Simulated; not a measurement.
# Which axis? Three views of ThIr₅

ThIr₅, hexagonal, space group P6/mmm (No. 191); a = 5.328 Å and c = 4.371 Å. Cell and atoms were relaxed with PBE.

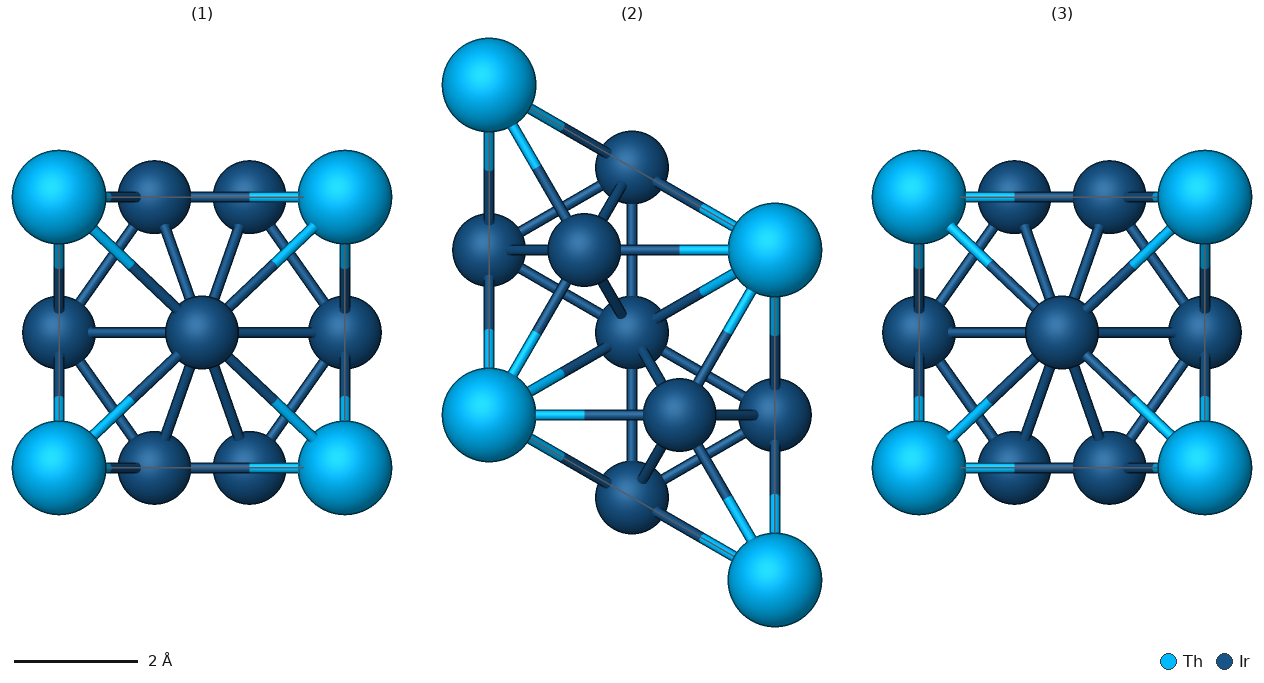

## Questions

1. Which panel looks down c?

## Answers

1. Panel (2). Down c the outline of a hexagonal cell is a rhombus with angles of 60° and 120°, 5.33 Å on a side. The other two show rectangles of 4.61 by 4.37 Å, since a and b make an angle of 120° and so one of them is seen foreshortened.

Atoms that lie behind one another merge in such a view: the 17 balls drawn show at 11 places down a, 11 places down b and 11 places down c.

Measured cost: 85 s on 2 threads of Arm Neoverse N1, shared host (cell relaxation, PBE, ThIr5, 6 atoms, k-mesh 7×7×8, cutoff 420 eV).
